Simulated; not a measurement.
# LaOF: elastic constants, part 2 of 4

Aim: for LaOF, find the equilibrium cell, tighten the relaxation for response calculations and compute the elastic constants.

DFT PBEsol, scalar-relativistic, plane waves, PAW.

**4. The relaxation**

File input.yaml:

```yaml
crystal:
  lattice:
    - [2.0080664426, 1.1593577011, 6.6883488765]
    - [-2.0080664426, 1.1593577011, 6.6883488765]
    - [0.0, -2.3187154023, 6.6883488765]
  atoms:
    - { symbol: La, position: [0.2582813273, 0.2582813273, 0.2582813273] }
    - { symbol: La, position: [0.7417186727, 0.7417186727, 0.7417186727] }
    - { symbol: O, position: [0.3768042463, 0.3768042463, 0.3768042463] }
    - { symbol: O, position: [0.6231957537, 0.6231957537, 0.6231957537] }
    - { symbol: F, position: [0.1289078163, 0.1289078163, 0.1289078163] }
    - { symbol: F, position: [0.8710921837, 0.8710921837, 0.8710921837] }
basis:
  ecutwfc: 420
kpoints:
  mp_grid: { grid: [9, 9, 9] }
hamiltonian:
  xc: pbesol
scf:
  occupations: { method: gaussian, width: 0.02 }
output:
  forces: true
  stress: true
  eigenvalues: true
  write_density: true
  write_potential: true
  elf: true
  volumetric_format: npy
relax:
  adjacent_minimum: "off"
  f_tol: 0.005
  max_steps: 80
  cell: { stress_tol: 0.05 }
```

The run is started by

```sh
> dft run input.yaml --threads 2 --pin off --max-ram 5120MiB --backend cpu --events-out ev --progress --plain --runs-dir out
```

Log:

```text
Warning: RAYON_NUM_THREADS=2 ignored (pool sized by the plan → 2); use --threads N
basis.fft_grid_basis auto: the FFT boxes are laid along the combinations [[1, -1, 0], [0, 1, 0], [0, -1, 1]] of the cell's own vectors, 4.016, 7.079 and 4.016 Å long. The dense box has 27×48×27 points. Along the cell's own vectors, as sized, it would have 48×48×48, 3.16 times as many. Of the 12 symmetry operations that the crystal satisfies within crystal.symmetry.tolerance (time reversal apart; of a slab, those that keep its plane) the dense box along the cell's own vectors carries 12, and the one as laid loses 8 of those. basis.fft_grid_basis: typed keeps the cell's own vectors: state it where this run's energies or levels are differenced outside the engine with another run's, or held beside a run that keeps those vectors. Those combinations have planes normal to reciprocal vector 3, as the cell's own vectors have. Each planar average written beside output.write_density, output.write_potential has a row for each plane of the box: 27. The volumetric files lie along those combinations, not along the cell's own vectors: a cube or XSF file states them, and fields.json those of NumPy files.
Engine: dft, aarch64-unknown-linux-gnu
Pseudopotentials: kind: paw
Pseudopotential: La, paw, valence charge 11, recommended cutoff 420 eV (normal), La.paw
Pseudopotential: O, paw, valence charge 6, recommended cutoff 420 eV (normal), O.paw
Pseudopotential: F, paw, valence charge 7, recommended cutoff 420 eV (normal), F.paw
Functional definition: PBEsol
  exchange = pbesol_x
  correlation = pbesol_c
Crystal: 6 atoms, lattice volume = 93.426 Å³
Basis set: ecut = 420 eV, 1829 PW (Γ), FFT grids on a1−a2, a2, −a2+a3, exchange–correlation on 54×96×54 points (8 copies of the dense FFT grid, shifted against one another)
Bands: 30, of which v1, the nominal top of the filled ones, is band 24 counted from 1 (23 counted from 0)
Symmetry: 12 space group operations
Space group: R-3m (ITA 166), of the structure as read, at distance tolerance 4.5e-5 Å
k-points: 85 of 729
Non-local potential: La, projectors of the file, l = 0: 3, l = 1: 2, l = 2: 2, l = 3: 3
Non-local potential: O, projectors of the file, l = 0: 2, l = 1: 2, l = 2: 1
Non-local potential: F, projectors of the file, l = 0: 2, l = 1: 2, l = 2: 1
PAW form: soft (Blöchl's): semilocal exchange-correlation on the pseudo side does not see the compensation charge
PAW frozen core: La, regenerated for the run's functional, and the local potential with it (the file was generated under x = pbe(κ = 0.804, μ = 0.2195149727645171), c = pbe(β = 0.06672455060314922))
PAW frozen core: O, regenerated for the run's functional, and the local potential with it (the file was generated under x = pbe(κ = 0.804, μ = 0.2195149727645171), c = pbe(β = 0.06672455060314922))
PAW frozen core: F, regenerated for the run's functional, and the local potential with it (the file was generated under x = pbe(κ = 0.804, μ = 0.2195149727645171), c = pbe(β = 0.06672455060314922))
PAW one-centre angular grid: La, 590 points (default); XC on 64 Gauss nodes
PAW one-centre angular grid: O, 110 points (default); XC on 64 Gauss nodes
PAW one-centre angular grid: F, 110 points (default); XC on 64 Gauss nodes
Initial density: superposition of atomic densities (neutral atoms: chi_scale 0, normalization atom), corrected by the library's trained network
Initial wavefunctions: pseudopotential atomic-orbital guess
Functional: x = pbesol(κ = 0.804, μ = 0.12345679012345678), c = pbesol(β = 0.046)
SCF iter   1: F=—  HF=-15057.762005 eV  |F-HF|=—  |Δ(HF+E_count)|=         —  Δρ=1.58e-2  dr2=1.84e-1  ethr=1.77e-3  ⟨swp⟩=6.4  Hψ=11669  notcnv=0
preconditioner: auto → Resta (q_TF=auto, 2.442 Å⁻¹)  ε∞=4.7  [insulator: Δε(μ)=4.042 eV  Ē_g=13.331 eV  σ=0.020 eV  W_gap=1.00  n_scr=28 (ndim 8)  ℏωp=25.5 eV  f_vac=0.069  D(μ)=0.00/eV (n_scr^D=0)  ε∞_Penn≈4.7]
SCF iter   2: F=—  HF=-15057.722133 eV  |F-HF|=—  |Δ(HF+E_count)|=   3.99e-2  Δρ=4.75e-3  dr2=1.42e-2  ethr=3.84e-4  ⟨swp⟩=3.4  Hψ=5773  notcnv=0  defer=117
SCF iter   3: F=—  HF=-15057.719383 eV  |F-HF|=—  |Δ(HF+E_count)|=   2.75e-3  Δρ=1.15e-3  dr2=1.04e-3  ethr=2.97e-5  ⟨swp⟩=3.7  Hψ=4805  notcnv=0  defer=117
SCF iter   4: F=—  HF=-15057.719653 eV  |F-HF|=—  |Δ(HF+E_count)|=   2.70e-4  Δρ=5.88e-4  dr2=2.78e-4  ethr=2.17e-6  ⟨swp⟩=3.0  Hψ=5045  notcnv=0  defer=117
SCF iter   5: F=—  HF=-15057.719689 eV  |F-HF|=—  |Δ(HF+E_count)|=   3.64e-5  Δρ=1.32e-4  dr2=2.38e-5  ethr=5.79e-7  ⟨swp⟩=2.0  Hψ=4281  notcnv=0  defer=117
SCF iter   6: F=—  HF=-15057.719738 eV  |F-HF|=—  |Δ(HF+E_count)|=   4.91e-5  Δρ=3.70e-5  dr2=1.38e-6  ethr=4.95e-8  ⟨swp⟩=2.1  Hψ=3887  notcnv=0  defer=117
SCF iter   7: F=-15057.719741 eV  HF=-15057.719741 eV  |F-HF|=1.89e-7  |Δ(HF+E_count)|=   2.92e-6  Δρ=7.81e-6  dr2=7.11e-8  ethr=2.08e-10  ⟨swp⟩=17.5  Hψ=23825  notcnv=0
SCF 1 converged in 7 iterations: F = -15057.719741 eV  dr2 = 7.11e-8
relax step   1: F+E_penalty+E_count = -15057.71974134 eV  Δ(F+E_penalty+E_count) = +0.000e0 eV  max|allowed force component| = 1.411e-2 eV/Å  Δτ_max = 0.0000 Å  P = -0.140 GPa  Ω = 93.426 Å³  (7 SCF iters, dr2 threshold 1.00e-7 eV, accepted)
Crystal: 6 atoms, lattice volume = 93.192 Å³
Basis set: ecut = 420 eV, 1817 PW (Γ), FFT grids on a1−a2, a2, −a2+a3, exchange–correlation on 54×96×54 points (8 copies of the dense FFT grid, shifted against one another)
Initial density: handed on by an earlier stage of this run
Initial wavefunctions: those handed on with the density
iter 1 solved again at ethr=4.52e-7 eV; its pass at ethr=3.10e-3 eV (dr2=2.17e-4 eV) is discarded
SCF iter   1: F=—  HF=-15057.720579 eV  |F-HF|=—  |Δ(HF+E_count)|=         —  Δρ=3.92e-4  dr2=2.14e-4  ethr=4.52e-7  ⟨swp⟩=2.0  Hψ=16229  notcnv=0
preconditioner: auto → Resta (q_TF=auto, 2.443 Å⁻¹)  ε∞=4.6  [insulator: Δε(μ)=4.219 eV  Ē_g=13.470 eV  σ=0.020 eV  W_gap=1.00  n_scr=28 (ndim 8)  ℏωp=25.5 eV  f_vac=0.064  D(μ)=0.00/eV (n_scr^D=0)  ε∞_Penn≈4.6]
SCF iter   2: F=—  HF=-15057.720533 eV  |F-HF|=—  |Δ(HF+E_count)|=   4.60e-5  Δρ=2.06e-4  dr2=3.52e-5  ethr=4.45e-7  ⟨swp⟩=2.0  Hψ=3570  notcnv=0
SCF iter   3: F=—  HF=-15057.720543 eV  |F-HF|=—  |Δ(HF+E_count)|=   9.81e-6  Δρ=8.79e-5  dr2=1.35e-5  ethr=7.33e-8  ⟨swp⟩=2.9  Hψ=4418  notcnv=0
SCF iter   4: F=—  HF=-15057.720539 eV  |F-HF|=—  |Δ(HF+E_count)|=   3.08e-6  Δρ=3.95e-5  dr2=1.23e-6  ethr=2.81e-8  ⟨swp⟩=2.0  Hψ=3627  notcnv=0
SCF iter   5: F=—  HF=-15057.720540 eV  |F-HF|=—  |Δ(HF+E_count)|=   1.05e-7  Δρ=1.64e-5  dr2=2.71e-7  ethr=2.55e-9  ⟨swp⟩=2.5  Hψ=4338  notcnv=0
SCF iter   6: F=-15057.720540 eV  HF=-15057.720540 eV  |F-HF|=5.18e-8  |Δ(HF+E_count)|=   1.43e-7  Δρ=4.42e-6  dr2=2.39e-8  ethr=1.76e-10  ⟨swp⟩=12.5  Hψ=20870  notcnv=0
SCF 2 converged in 6 iterations: F = -15057.720540 eV  dr2 = 2.39e-8
relax step   2: F+E_penalty+E_count = -15057.72053974 eV  Δ(F+E_penalty+E_count) = -7.984e-4 eV  max|allowed force component| = 1.676e-2 eV/Å  Δτ_max = 0.0021 Å  P = +0.181 GPa  Ω = 93.192 Å³  energy of the carried Pulay correction = +7.777e-4 eV  (6 SCF iters, dr2 threshold 8.47e-8 eV, accepted)
Crystal: 6 atoms, lattice volume = 93.299 Å³
iter 1 solved again at ethr=1.20e-7 eV; its pass at ethr=3.10e-3 eV (dr2=5.74e-5 eV) is discarded
SCF iter   1: F=—  HF=-15057.720250 eV  |F-HF|=—  |Δ(HF+E_count)|=         —  Δρ=1.97e-4  dr2=5.65e-5  ethr=1.20e-7  ⟨swp⟩=2.3  Hψ=15977  notcnv=0
preconditioner: auto → Resta (q_TF=auto, 2.442 Å⁻¹)  ε∞=4.6  [insulator: Δε(μ)=4.215 eV  Ē_g=13.472 eV  σ=0.020 eV  W_gap=1.00  n_scr=28 (ndim 8)  ℏωp=25.5 eV  f_vac=0.065  D(μ)=0.00/eV (n_scr^D=0)  ε∞_Penn≈4.6]
SCF iter   2: F=—  HF=-15057.720257 eV  |F-HF|=—  |Δ(HF+E_count)|=   6.90e-6  Δρ=9.81e-5  dr2=7.82e-6  ethr=1.18e-7  ⟨swp⟩=2.0  Hψ=3580  notcnv=0
SCF iter   3: F=—  HF=-15057.720255 eV  |F-HF|=—  |Δ(HF+E_count)|=   1.67e-6  Δρ=3.87e-5  dr2=2.84e-6  ethr=1.63e-8  ⟨swp⟩=2.8  Hψ=4408  notcnv=0
SCF iter   4: F=—  HF=-15057.720255 eV  |F-HF|=—  |Δ(HF+E_count)|=   6.52e-7  Δρ=1.64e-5  dr2=2.52e-7  ethr=5.92e-9  ⟨swp⟩=2.0  Hψ=3999  notcnv=0
SCF iter   5: F=-15057.720255 eV  HF=-15057.720255 eV  |F-HF|=7.42e-9  |Δ(HF+E_count)|=   2.24e-8  Δρ=8.25e-6  dr2=6.30e-8  ethr=2.21e-10  ⟨swp⟩=11.4  Hψ=20282  notcnv=0
SCF 3 converged in 5 iterations: F = -15057.720255 eV  dr2 = 6.30e-8
relax step   3: F+E_penalty+E_count = -15057.72025479 eV  Δ(F+E_penalty+E_count) = +2.849e-4 eV  max|allowed force component| = 7.229e-3 eV/Å  Δτ_max = 0.0011 Å  P = +0.024 GPa  Ω = 93.299 Å³  energy of the carried Pulay correction = +4.232e-4 eV  (5 SCF iters, dr2 threshold 1.06e-7 eV, accepted)
Crystal: 6 atoms, lattice volume = 93.316 Å³
iter 1 solved again at ethr=2.95e-9 eV; its pass at ethr=3.10e-3 eV (dr2=1.42e-6 eV) is discarded
SCF iter   1: F=—  HF=-15057.720184 eV  |F-HF|=—  |Δ(HF+E_count)|=         —  Δρ=3.73e-5  dr2=1.41e-6  ethr=2.95e-9  ⟨swp⟩=3.0  Hψ=16055  notcnv=0
preconditioner: auto → Resta (q_TF=auto, 2.442 Å⁻¹)  ε∞=4.6  [insulator: Δε(μ)=4.215 eV  Ē_g=13.468 eV  σ=0.020 eV  W_gap=1.00  n_scr=28 (ndim 8)  ℏωp=25.5 eV  f_vac=0.065  D(μ)=0.00/eV (n_scr^D=0)  ε∞_Penn≈4.6]
SCF iter   2: F=—  HF=-15057.720203 eV  |F-HF|=—  |Δ(HF+E_count)|=   1.91e-5  Δρ=2.20e-5  dr2=4.60e-7  ethr=2.93e-9  ⟨swp⟩=2.0  Hψ=4066  notcnv=0
SCF iter   3: F=—  HF=-15057.720203 eV  |F-HF|=—  |Δ(HF+E_count)|=   2.10e-8  Δρ=1.47e-5  dr2=2.25e-7  ethr=9.58e-10  ⟨swp⟩=2.8  Hψ=4475  notcnv=0
SCF iter   4: F=—  HF=-15057.720203 eV  |F-HF|=—  |Δ(HF+E_count)|=   2.12e-8  Δρ=3.40e-6  dr2=1.14e-8  ethr=4.68e-10  ⟨swp⟩=2.0  Hψ=3629  notcnv=0
SCF iter   5: F=—  HF=-15057.720203 eV  |F-HF|=—  |Δ(HF+E_count)|=   1.17e-8  Δρ=2.34e-6  dr2=5.06e-9  ethr=6.80e-12  ⟨swp⟩=7.5  Hψ=15230  notcnv=0
SCF iter   6: F=-15057.720203 eV  HF=-15057.720203 eV  |F-HF|=8.89e-10  |Δ(HF+E_count)|=   2.33e-9  Δρ=6.48e-7  dr2=4.21e-10  ethr=6.80e-12  ⟨swp⟩=7.1  Hψ=14272  notcnv=0
SCF 4 converged in 6 iterations: F = -15057.720203 eV  dr2 = 4.21e-10
relax step   4: F+E_penalty+E_count = -15057.72020256 eV  Δ(F+E_penalty+E_count) = +5.224e-5 eV  max|allowed force component| = 4.637e-3 eV/Å  Δτ_max = 0.0005 Å  P = +0.001 GPa  Ω = 93.316 Å³  energy of the carried Pulay correction = +3.655e-4 eV  (6 SCF iters, dr2 threshold 3.27e-9 eV, accepted)
Initial wavefunctions: pseudopotential atomic-orbital guess (no wavefunctions were taken with the density)
iter 1 solved again at ethr=5.68e-9 eV; its pass at ethr=3.10e-3 eV (dr2=2.73e-6 eV) is discarded
SCF iter   1: F=—  HF=-15057.719843 eV  |F-HF|=—  |Δ(HF+E_count)|=         —  Δρ=1.10e-5  dr2=1.75e-8  ethr=5.68e-9  ⟨swp⟩=6.2  Hψ=21712  notcnv=0
SCF iter   2: F=—  HF=-15057.719862 eV  |F-HF|=—  |Δ(HF+E_count)|=   1.94e-5  Δρ=5.15e-6  dr2=5.84e-9  ethr=3.64e-11  ⟨swp⟩=2.7  Hψ=4791  notcnv=0
SCF iter   3: F=—  HF=-15057.719863 eV  |F-HF|=—  |Δ(HF+E_count)|=   4.36e-9  Δρ=2.46e-6  dr2=9.39e-10  ethr=1.22e-11  ⟨swp⟩=2.0  Hψ=4109  notcnv=0
SCF iter   4: F=—  HF=-15057.719863 eV  |F-HF|=—  |Δ(HF+E_count)|=   1.59e-9  Δρ=5.12e-7  dr2=1.65e-10  ethr=1.96e-12  ⟨swp⟩=2.0  Hψ=4269  notcnv=0
SCF iter   5: F=-15057.719863 eV  HF=-15057.719863 eV  |F-HF|=2.36e-11  |Δ(HF+E_count)|=  2.36e-11  Δρ=1.37e-7  dr2=2.21e-11  ethr=1.00e-12  ⟨swp⟩=9.5  Hψ=13951  notcnv=0
SCF 5 converged in 5 iterations: F = -15057.719863 eV  dr2 = 2.21e-11
relax step   5: F+E_penalty+E_count = -15057.71986250 eV  Δ(F+E_penalty+E_count) = +3.401e-4 eV  max|allowed force component| = 4.630e-3 eV/Å  Δτ_max = 0.0000 Å  P = -0.007 GPa  Ω = 93.316 Å³  stress off target by 1.64e-2 GPa  SCF on the basis re-selected at this cell (its energy is not comparable with the rows above)  (5 SCF iters)
basis re-selected at this cell: Δ(F+E_penalty+E_count) = +3.401e-4 eV, ΔP = -0.008 GPa vs the last step (what re-selecting the basis moved, of the pressure what is left beyond the Pulay correction that the steps carried, after the strain that the cell walked since its last selection, with what the two solves' SCF thresholds leave and, on support functions, any second-order correction that the steps lacked; it is no measure of the basis error at this ecutwfc). This SCF's stress stands 1.64e-2 GPa from its target on what of the cell is left free (relax.cell.stress_tol is 5.00e-2 GPa) and its largest allowed force component is 4.63e-3 eV/Å (relax.f_tol is 5.00e-3 eV/Å): within both
SCF converged after 5 iterations
Free energy (F): -15057.719863 eV
Harris-Foulkes:  -15057.719863 eV  (|F-HF|=2.36e-11)
Internal energy: -15057.719863 eV  (E = F + TS)
E sigma→0 (E₀):  -15057.719863 eV
Fermi energy:    10.581533 eV
--- Per-component energies (eV) ---
  E_band       = -77.932608
  E_kinetic    = 1149.520036
  E_local      = -2402.169980  (includes V_loc(G=0)·N_el)
  E_nonlocal   = 439.943175
  E_hartree    = 878.937862
  E_xc         = -582.743431
  E_vxc        = -688.289240  (∫ρ·V_xc dr)
  E_paw        = -11350.671462  (= ΣΔE_a)
  E_vpaw       = -334.821225  (= ΣTr[D̂ρ^β])
  E_aug_tail   = 0.008865  (compensation charges beyond the density's cutoff)
  E_ewald      = -3191.039409
  E_core_change = 0.494480  (= ΣΔE_core)
  E_smearing   = -0.000000  (= −TS)
  E_closure    = 0.000000  (closes the sum)
  Σ components = -15057.719863   (vs F -15057.719863, Δ=0.00e0)
--- Forces (eV/Å), atoms counted from 1 ---
  atom   1  La     0.00000000     0.00000000    -0.00463044
  atom   2  La     0.00000000    -0.00000000     0.00463044
  atom   3  O      0.00000000    -0.00000000     0.00224845
  atom   4  O      0.00000000     0.00000000    -0.00224845
  atom   5  F      0.00000000     0.00000000    -0.00021325
  atom   6  F      0.00000000    -0.00000000     0.00021325
  max |Σ_I F_I| component: 1.30e-18 eV/Å
--- Stress (GPa, compression-positive) ---
       -0.016393       0.000000      -0.000000
        0.000000      -0.016393      -0.000000
       -0.000000      -0.000000       0.012131
  P = ⅓ Tr σ = -0.0069 GPa (-0.069 kbar)
--- Band table (eV; the first three rows and the last of 85) ---
  k-point 0: bands = ["-21.2595", "-21.0518", "-13.6727", "-13.2773", "-7.9668", "-6.8812", "-4.7929", "-4.7929", "-4.5683", "-4.5683", "-4.5369", "-3.6182", "3.9060", "4.0620", "4.0620", "4.7336", "4.7336", "5.1350", "7.0776", "7.0830", "7.0830", "7.2315", "7.2315", "7.9813", "13.0578", "13.7686", "13.7920", "13.7920", "13.9224", "13.9224"]
  k-point 1: bands = ["-21.2388", "-21.0425", "-13.6738", "-13.3045", "-8.0405", "-7.0960", "-4.8228", "-4.6393", "-4.6036", "-4.5871", "-4.5023", "-3.5589", "3.9510", "4.1137", "4.1830", "4.8202", "4.8395", "5.0586", "6.9859", "7.0665", "7.1150", "7.2009", "7.3181", "7.9800", "13.1340", "13.7781", "13.7787", "13.8169", "13.8289", "13.9079"]
  k-point 2: bands = ["-21.1837", "-21.0210", "-13.6759", "-13.3764", "-8.2074", "-7.5313", "-4.8962", "-4.7291", "-4.6911", "-4.5502", "-4.1423", "-3.4063", "4.1085", "4.2393", "4.4006", "4.9556", "5.0225", "5.0293", "6.7175", "7.0679", "7.1451", "7.3304", "7.5337", "7.9789", "13.1044", "13.7043", "13.7471", "13.7940", "13.8202", "13.8720"]
  k-point 84: bands = ["-21.1848", "-21.1000", "-13.6588", "-13.3039", "-8.0645", "-7.0953", "-4.7891", "-4.7062", "-4.6408", "-4.6116", "-4.3485", "-3.6461", "4.1848", "4.2566", "4.3219", "4.7070", "4.7803", "5.0891", "6.7516", "6.8412", "6.9967", "7.2561", "7.3221", "7.8708", "13.3310", "13.7348", "13.7375", "13.8621", "13.8671", "13.8898"]
--- Relaxed structure (4 steps of the walk, 4 accepted, 1 SCFs on fresh bases) ---
  F+E_penalty+E_count = -15057.71986250 eV   max|allowed force component| = 4.630e-3 eV/Å   (the final SCF, on the basis selected at the relaxed cell)
  cell:  # Å, volume = 93.3159 Å³
    - [2.0068429414769104, 1.1586513124663276, 6.688646982337774]
    - [-2.0068429414769104, 1.1586513124663276, 6.688646982337774]
    - [-1.1354805025080405e-35, -2.317302624982658, 6.688646982329113]
  atoms:
    - { symbol: La, position: [0.25825565809312584, 0.25825565809312584, 0.25825565809312584] }
    - { symbol: La, position: [0.7417443419068742, 0.7417443419068742, 0.7417443419068742] }
    - { symbol: O, position: [0.37687824037105766, 0.37687824037105766, 0.37687824037105766] }
    - { symbol: O, position: [0.6231217596289426, 0.6231217596289426, 0.6231217596289423] }
    - { symbol: F, position: [0.12896020669455688, 0.12896020669455688, 0.12896020669455685] }
    - { symbol: F, position: [0.8710397933054433, 0.8710397933054433, 0.8710397933054433] }
```

Run time: 46 s. Hardware: 2 threads of an Arm CPU, shared host; peak memory 0.51 GiB.

The steps of the relaxation:

| step | E - E(step 1) (eV/cell) | largest force component (eV/Å) | pressure (GPa) | volume (Å³) |
| --- | --- | --- | --- | --- |
| 1 | 0.0000 | 0.0141 | -0.14 | 93.43 |
| 2 | -0.0008 | 0.0168 | 0.18 | 93.19 |
| 3 | -0.0005 | 0.0072 | 0.02 | 93.30 |
| 4 | -0.0005 | 0.0046 | 0.00 | 93.32 |
| 5 | -0.0001 | 0.0046 | -0.01 | 93.32 |

Step 1 is the start. Step 5 repeats the geometry before it on a plane-wave basis chosen anew for that cell, so its energy need not be comparable with the rows above.

Lengths and angles in the start's conventional setting:

|  | before | after | change |
| --- | --- | --- | --- |
| a (Å) | 4.016 | 4.014 | -0.1 % |
| b (Å) | 4.016 | 4.014 | -0.1 % |
| c (Å) | 20.065 | 20.066 | 0.0 % |
| volume (Å³/atom) | 15.57 | 15.55 | -0.1 % |
| shortest distance (Å) | 2.378 | 2.380 | +0.1 % |
| space group (0.01 Å) | R-3m | R-3m | same |

The run keeps the 12 symmetry operations of the start, so it could not have lowered the symmetry.

Axes a, b and c in the maps are those of this run's conventional cell (a, b, c = 4.014, 4.014, 20.066 Å).

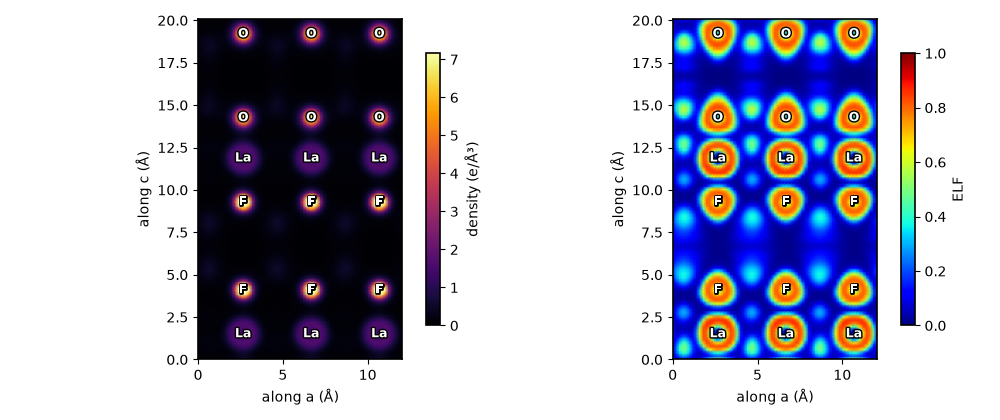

Density (left) and ELF (right) in a lattice plane of the grid's cell (edges 4.01 and 20.07 Å, at 0.333 of the third edge), which holds La and O and F. Only atoms in the plane are labelled; the density scale stops at 7.16 e/Å³. Both are smooth fields of the valence electrons: close to the nuclei they are not physical.

Outside the cores ELF peaks at 0.83 in the shell around O, 0.6 Å from O; 0.82 in the shell around F, 0.6 Å from F.

(Continued in part 3 of 4.)
